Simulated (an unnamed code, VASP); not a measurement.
## HfS3 in two plane-wave programs

One calculation is typed for both programs; each brings its own data sets and cutoff. How far apart do they land?

Program: the unnamed code. Level of theory: plane waves, with VASP 6.6.1 beside it; band structure at HSE06. Results are calculated unless marked as measured.

## Step 1: The structure

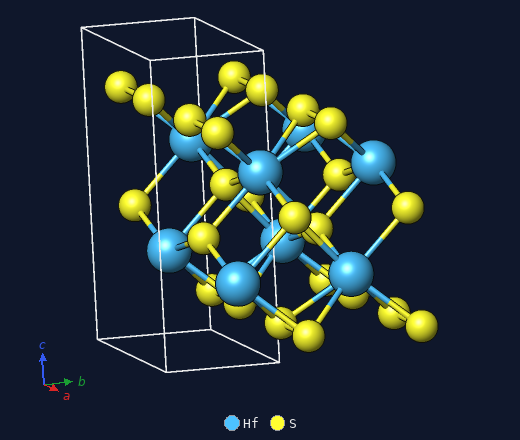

The starting structure, seen slightly off an axis (hafnium blue, sulfur yellow). 2×2×1 cells are drawn.

## Step 2: unnamed code: band structure, HSE06

The unnamed code runs on its default PAW (the set named soft_2) files.

Levels along a path test the potential and the projectors away from the mesh points.

Contents of input.yaml:

```yaml
crystal:
  lattice:
    - [5.1340115123, 0.0, 0.0]
    - [0.0, 3.59888445, 0.0]
    - [-1.205881944, 0.0, 9.0894540011]
  atoms:
    - { symbol: Hf, position: [0.7150253671, 0.25, 0.3522013354] }
    - { symbol: Hf, position: [0.2849746329, 0.75, 0.6477986646] }
    - { symbol: S, position: [0.4741911717, 0.75, 0.1847290075] }
    - { symbol: S, position: [0.5258088283, 0.25, 0.8152709925] }
    - { symbol: S, position: [0.7624604612, 0.75, 0.5531895672] }
    - { symbol: S, position: [0.2375395388, 0.25, 0.4468104328] }
    - { symbol: S, position: [0.1215191393, 0.25, 0.8141795028] }
    - { symbol: S, position: [0.8784808607, 0.75, 0.1858204972] }
hamiltonian:
  xc: { exchange: pbe, correlation: pbe, exx: { coeff: 0.25, omega: 0.2 } }
  pseudopotentials: { kind: paw }
kpoints:
  mp_grid: { grid: [3, 4, 2] }
  band_path:
    path:
      - [0.0, 0.0, 0.0]
      - [0.0, 0.0, 0.5]
      - [-0.47133, 0.0, 0.61071]
      - [-0.5, 0.0, 0.5]
      - [-0.5, 0.5, 0.5]
      - [-0.52867, 0.5, 0.38929]
      - [-0.5, 0.5, 0.0]
      - [-0.5, 0.0, 0.0]
      - [-0.52867, 0.0, 0.38929]
      - [0.0, 0.5, 0.5]
      - [0.0, 0.5, 0.0]
      - [0.0, 0.5, 0.5]
    npoints: 1
scf:
  occupations: { method: gaussian, width: 0.03 }
  n_extra_bands: 10
output:
  forces: true
  stress: true
  eigenvalues: true
```

On the command line:

```
dft run input.yaml --threads 4 --pin off --max-ram 9216MiB --backend cpu --events-out ev --progress --plain --runs-dir out
```

Numbers of over 12 decimals in the logs are rounded to 6 here.

Log:

```text
Warning: output.stress: scf.convergence.dr2_threshold = 1e-7 eV (the SCF's general default) is looser than the 8e-10 eV advised for a printed stress (1e-10 eV for each atom of the cell: 8). What an SCF threshold leaves in a stress goes as its square root, and in the free energy as the threshold itself, and one threshold admits the most on a small cell: [figures from the program's tests cut] Set scf.convergence.dr2_threshold to 8e-10 eV or tighter. The threshold is an SCF's pass mark: one that does not reach it within its budget of iterations ends unconverged, or closes short of it on a stop that the run arms, and scf.convergence.dr2_threshold's page says what that costs each kind of run
Warning: output.stress: scf.exx.energy_threshold = 1e-6 eV is looser than the 8e-8 eV advised for a stress under a hybrid functional (1e-8 eV for each atom of the cell: 8). Every SCF of the exchange loop can meet its threshold on dr2 while the loop round them stops early: no threshold on dr2 bounds what that leaves in the stress. Set scf.exx.energy_threshold to 8e-8 eV or tighter. The threshold is the loop's pass mark: a loop that does not reach it within its budget of cycles ends unconverged, and scf.exx.energy_threshold's page has the law
scf.n_extra_bands = 10 over 44 filled bands (N_el = 88.0): the run solves 54 bands
Engine: dft, aarch64-unknown-linux-gnu
Pseudopotentials: kind: paw
Pseudopotential: Hf, paw, valence charge 26, recommended cutoff 420 eV (normal), Hf.paw
Pseudopotential: S, paw, valence charge 6, recommended cutoff 420 eV (normal), S.paw
Functional definition: unnamed
  parameter a_1 = 0.25
  parameter omega_1 = 0.2/angstrom
  exchange = pbe_x + (-a_1)*pbe_x_sr(omega_1) + a_1*exact_x_sr(omega_1)
  correlation = pbe_c
Crystal: 8 atoms, lattice volume = 167.943 Å³
Basis set: ecut = 420 eV, 3297 PW (Γ), exchange–correlation on 72×50×128 points (8 copies of the dense FFT grid, shifted against one another)
Bands: 54, of which v1, the nominal top of the filled ones, is band 44 counted from 1 (43 counted from 0)
Symmetry: 4 space group operations
Space group: P21/m (ITA 11), of the structure as read, at distance tolerance 5.5e-5 Å
k-points: 12 of 24
Non-local potential: Hf, projectors of the file, l = 0: 3, l = 1: 2, l = 2: 2, l = 3: 3
Non-local potential: S, projectors of the file, l = 0: 2, l = 1: 2, l = 2: 2
PAW form: soft (Blöchl's): semilocal exchange-correlation on the pseudo side does not see the compensation charge
PAW frozen core: Hf, regenerated for the run's functional, and the local potential with it (the file was generated under x = pbe(κ = 0.804, μ = 0.219515), c = pbe(β = 0.066725))
PAW frozen core: S, regenerated for the run's functional, and the local potential with it (the file was generated under x = pbe(κ = 0.804, μ = 0.219515), c = pbe(β = 0.066725))
PAW one-centre angular grid: Hf, 590 points (default); XC on 64 Gauss nodes
PAW one-centre angular grid: S, 110 points (default); XC on 64 Gauss nodes
Initial density: superposition of atomic densities (neutral atoms: chi_scale 0, normalization atom), corrected by the library's trained network
Initial wavefunctions: pseudopotential atomic-orbital guess
Functional: x = pbe(κ = 0.804, μ = 0.219515), c = pbe(β = 0.066725), warm-up for x = pbe(κ = 0.804, μ = 0.219515) + 0.25 (exact − pbe) at short range (hse, ω = 0.2 Å⁻¹), c = pbe(β = 0.066725)
SCF iter   1: F=—  HF=-36864.485943 eV  |F-HF|=—  |Δ(HF+E_count)|=         —  Δρ=3.85e-3  dr2=4.89e-2  ethr=1.77e-3  ⟨swp⟩=7.0  Hψ=2753  notcnv=0
preconditioner: auto → none  [insulator: Δε(μ)=1.133 eV  Ē_g=11.698 eV  σ=0.030 eV  W_gap=1.00  n_scr=40 (ndim 8)  ℏωp=24.3 eV  f_vac=0.086  D(μ)=0.00/eV (n_scr^D=0)]
SCF iter   2: F=—  HF=-36864.498097 eV  |F-HF|=—  |Δ(HF+E_count)|=   1.22e-2  Δρ=3.38e-3  dr2=1.01e-1  ethr=5.56e-5  ⟨swp⟩=6.2  Hψ=2070  notcnv=0  defer=4
SCF iter   3: F=—  HF=-36864.482986 eV  |F-HF|=—  |Δ(HF+E_count)|=   1.51e-2  Δρ=1.47e-3  dr2=7.39e-3  ethr=5.56e-5  ⟨swp⟩=5.7  Hψ=1804  notcnv=0  defer=1
iter 4 solved again at ethr=4.52e-7 eV; its pass at ethr=8.40e-6 eV (dr2=3.98e-4 eV) is discarded
SCF iter   4: F=—  HF=-36864.483442 eV  |F-HF|=—  |Δ(HF+E_count)|=   4.56e-4  Δρ=6.52e-4  dr2=4.15e-4  ethr=4.52e-7  ⟨swp⟩=3.8  Hψ=2758  notcnv=0  defer=1
SCF iter   5: F=-36864.483967 eV  HF=-36864.483946 eV  |F-HF|=2.10e-5  |Δ(HF+E_count)|=   5.04e-4  Δρ=1.83e-4  dr2=3.64e-5  ethr=4.52e-7  ⟨swp⟩=3.4  Hψ=1433  notcnv=0
SCF 1 stopped early in 5 iterations: F = -36864.483967 eV  dr2 = 3.64e-5
  greatest PAW one-centre occupation: 0.998 electrons in one spin orbital (limit 2), on the Hf atom at site 1 (counted from 0), in its partial waves of l = 0
Initial density: handed on by an earlier stage of this run
Initial wavefunctions: those handed on with the density
Functional: x = pbe(κ = 0.804, μ = 0.219515) + 0.25 (exact − pbe) at short range (hse, ω = 0.2 Å⁻¹), c = pbe(β = 0.066725)
[...]
SCF iter   9: F=-36868.935527 eV  HF=-36868.935528 eV  |F-HF|=1.05e-6  |Δ(HF+E_count)|=   2.49e-5  Δρ=1.93e-5  dr2=1.99e-6  ethr=1.17e-8  ⟨swp⟩=4.0  Hψ=1780  notcnv=0
SCF 2 stopped early in 9 iterations: F = -36868.935527 eV  dr2 = 1.99e-6
  Residual-converged pass: ⟨swp⟩=4.0  Hψ=1703  notcnv=0  max |occ|·‖R‖ = 6.0e-6 eV (tolerance 6.7e-6 eV)  dr2=1.98e-6  dr2_onsite=3.86e-8  max |Δocc| = 0.0e0
  greatest PAW one-centre occupation: 1.002 electrons in one spin orbital (limit 2), on the Hf atom at site 1 (counted from 0), in its partial waves of l = 0
hybrid outer 1: dexx = +3.741e-2 eV, tail = 2.16e-3 eV
Exchange kernel: α = 0.2500, screened, ω = 0.2000 Å⁻¹, Wigner–Seitz truncation, v(0) = 1109.8692 eV·Å³, q-mesh 3×4×2, nearest image of the exchange supercell L = 14.40 Å, pair-density grid 24×18×40, without the augmentation charges, whose exchange is taken in its separable form by FFT convolution over the k-point mesh (sized by the pseudopotential files, 36×25×64 at the most), smooth part of the exact exchange by density-matrix convolution
Frozen-core exchange: fock
SCF iter   1: F=—  HF=-36868.935044 eV  |F-HF|=—  |Δ(HF+E_count)|=         —  Δρ=8.18e-5  dr2=1.76e-5  ethr=1.23e-5  ⟨swp⟩=3.8  Hψ=1342  notcnv=0
preconditioner: auto → none  [insulator: Δε(μ)=2.015 eV  Ē_g=14.328 eV  σ=0.030 eV  W_gap=1.00  n_scr=40 (ndim 8)  ℏωp=24.3 eV  f_vac=0.090  D(μ)=0.00/eV (n_scr^D=0)]
SCF iter   2: F=—  HF=-36868.935043 eV  |F-HF|=—  |Δ(HF+E_count)|=   1.53e-6  Δρ=2.99e-5  dr2=1.23e-6  ethr=1.90e-8  ⟨swp⟩=4.2  Hψ=1510  notcnv=0
SCF iter   3: F=—  HF=-36868.935047 eV  |F-HF|=—  |Δ(HF+E_count)|=   3.97e-6  Δρ=1.20e-5  dr2=3.83e-7  ethr=6.91e-10  ⟨swp⟩=4.6  Hψ=2143  notcnv=0
SCF iter   4: F=—  HF=-36868.935047 eV  |F-HF|=—  |Δ(HF+E_count)|=   8.88e-8  Δρ=2.32e-6  dr2=2.57e-8  ethr=3.91e-10  ⟨swp⟩=3.0  Hψ=1363  notcnv=0
SCF iter   5: F=—  HF=-36868.935047 eV  |F-HF|=—  |Δ(HF+E_count)|=   1.48e-7  Δρ=1.84e-6  dr2=7.74e-9  ethr=8.19e-12  ⟨swp⟩=5.2  Hψ=2360  notcnv=0
SCF iter   6: F=-36868.935047 eV  HF=-36868.935047 eV  |F-HF|=5.09e-10  |Δ(HF+E_count)|=   8.05e-9  Δρ=6.38e-7  dr2=7.10e-10  ethr=6.36e-12  ⟨swp⟩=5.1  Hψ=1530  notcnv=0
SCF 3 converged in 6 iterations: F = -36868.935047 eV  dr2 = 7.10e-10
  Residual-converged pass: ⟨swp⟩=3.1  Hψ=1390  notcnv=0  max |occ|·‖R‖ = 8.6e-7 eV (tolerance 8.9e-7 eV)  dr2=7.13e-10  dr2_onsite=7.27e-11  max |Δocc| = 0.0e0
hybrid outer 2: dexx = +4.204e-6 eV, tail = 1.51e-7 eV, Δε = 5.93e-3 eV (about 1.92e-4 eV left of the loop's levels), ΔF = 9.09e-3 eV/Å (tail 1.38e-3)
Exchange kernel: α = 0.2500, screened, ω = 0.2000 Å⁻¹, Wigner–Seitz truncation, v(0) = 1109.8692 eV·Å³, q-mesh 3×4×2, nearest image of the exchange supercell L = 14.40 Å, pair-density grid 24×18×40, without the augmentation charges, whose exchange is taken in its separable form by FFT convolution over the k-point mesh (sized by the pseudopotential files, 36×25×64 at the most), smooth part of the exact exchange by density-matrix convolution
Frozen-core exchange: fock
SCF iter   1: F=—  HF=-36868.935046 eV  |F-HF|=—  |Δ(HF+E_count)|=         —  Δρ=3.20e-6  dr2=1.31e-8  ethr=8.58e-10  ⟨swp⟩=7.5  Hψ=1654  notcnv=0
SCF iter   2: F=-36868.935046 eV  HF=-36868.935046 eV  |F-HF|=6.11e-10  |Δ(HF+E_count)|=   1.99e-9  Δρ=7.46e-7  dr2=1.32e-9  ethr=1.09e-11  ⟨swp⟩=3.6  Hψ=1532  notcnv=0
SCF 4 converged in 2 iterations: F = -36868.935046 eV  dr2 = 1.32e-9
  Residual-converged pass: ⟨swp⟩=3.0  Hψ=1337  notcnv=0  max |occ|·‖R‖ = 1.6e-6 eV (tolerance 1.6e-6 eV)  dr2=1.33e-9  dr2_onsite=2.02e-10  max |Δocc| = 0.0e0
hybrid outer 3: dexx = +3.996e-9 eV, tail = 3.53e-9 eV, Δε = 1.19e-4 eV (about 2.34e-5 eV left of the loop's levels), ΔF = 1.30e-4 eV/Å (tail 2.35e-4)
NSCF: frozen V_eff on 12 k-points
hybrid SCF converged: 3 outer / 17 inner (+5 warm-up), last move |dexx| = 4.00e-9 eV, tail = 3.53e-9 eV
Stability not checked: this state was not tested for a lower state beside it, because the functional holds exact exchange (a hybrid, or Hartree-Fock), whose exchange loop this test does not read (fock_operator; see scf.lower_state_search)
Free energy (F): -36868.935046 eV
Frozen-core exchange: fock
Harris-Foulkes:  -36868.935046 eV  (|F-HF|=6.11e-10)
Internal energy: -36868.935046 eV  (E = F + TS)
E sigma→0 (E₀):  -36868.935046 eV
Fermi energy:    9.181224 eV
--- Per-component energies (eV) ---
  E_band       = -601.518798
  E_kinetic    = 1478.461292
  E_local      = -18528.597241  (includes V_loc(G=0)·N_el)
  E_nonlocal   = -2347.012474
  E_hartree    = 8589.550207
  E_xc         = -940.346592
  E_vxc        = -841.122956  (∫ρ·V_xc dr)
  E_exx        = -299.909022  (= α·E_x^exact, valence–valence)
  E_paw        = -17373.340947  (= ΣΔE_a)
  E_vpaw       = 3057.469827  (= ΣTr[D̂ρ^β])
  E_aug_tail   = 0.000007  (compensation charges beyond the density's cutoff)
  E_ewald      = -7449.485360
  E_core_change = 1.745081  (= ΣΔE_core)
  E_smearing   = -0.000000  (= −TS)
  E_closure    = 0.000002  (closes the sum)
  Σ components = -36868.935046   (vs F -36868.935046, Δ=0.00e0)
--- Forces (eV/Å), atoms counted from 1 ---
  atom   1  Hf    -0.00073605    -0.00000000     0.00130969
  atom   2  Hf     0.00073605     0.00000000    -0.00130969
  atom   3  S     -0.04177847    -0.00000000    -0.24835476
  atom   4  S      0.04177847     0.00000000     0.24835476
  atom   5  S      0.00102988     0.00000000     0.05098171
  atom   6  S     -0.00102988    -0.00000000    -0.05098171
  atom   7  S     -0.05172347    -0.00000000     0.27309382
  atom   8  S      0.05172347     0.00000000    -0.27309382
  max |Σ_I F_I| component: 0.00e0 eV/Å
--- Stress (GPa, compression-positive) ---
        0.574370      -0.000000      -0.023784
       -0.000000       2.313414       0.000000
       -0.023784       0.000000       3.472708
  P = ⅓ Tr σ = 2.1202 GPa (21.202 kbar)
--- Band table (eV; the first three rows and the last of 12) ---
  k-point 0: bands = [... 40 lower, 7.6536, 7.7189, 7.9410, 8.1736, 10.2706, 11.0462, 12.9974, 13.0139, ... 6 higher]
  k-point 1: bands = [... 40 lower, 7.7098, 7.7470, 7.9032, 8.1458, 10.1889, 11.1313, 12.9762, 13.0272, ... 6 higher]
  k-point 2: bands = [... 40 lower, 6.7665, 7.1738, 7.3241, 7.4697, 11.9248, 12.2897, 13.2396, 13.2835, ... 6 higher]
  k-point 11: bands = [... 40 lower, 6.5785, 6.5785, 7.0120, 7.0120, 11.7774, 11.7774, 12.5683, 12.5683, ... 6 higher]
```

It took 2.1 min on 4 threads of Arm Neoverse V1, shared host; peak memory 2.2 GiB.

In the SCF lines HF is the Harris–Foulkes energy and dr2 the Hartree energy of the density residual, in eV; the loop may stop once dr2 is under the threshold and the program's other checks hold. Hψ counts applications of the Hamiltonian.

[end of part 1 of 2]

[Lines on the potential files, build, host, timing and source positions are cut from VASP's logs without a mark.]

[Logs are printed without paths, hosts, clocks, repeated set-up lines and the standing remarks that a program may print on its own settings, such as how far it seeks lower states.]

[Hosts, paths, dates, database ids (printed as entryN), source tags and the programs' standing remarks are cut or masked in the printed files.]
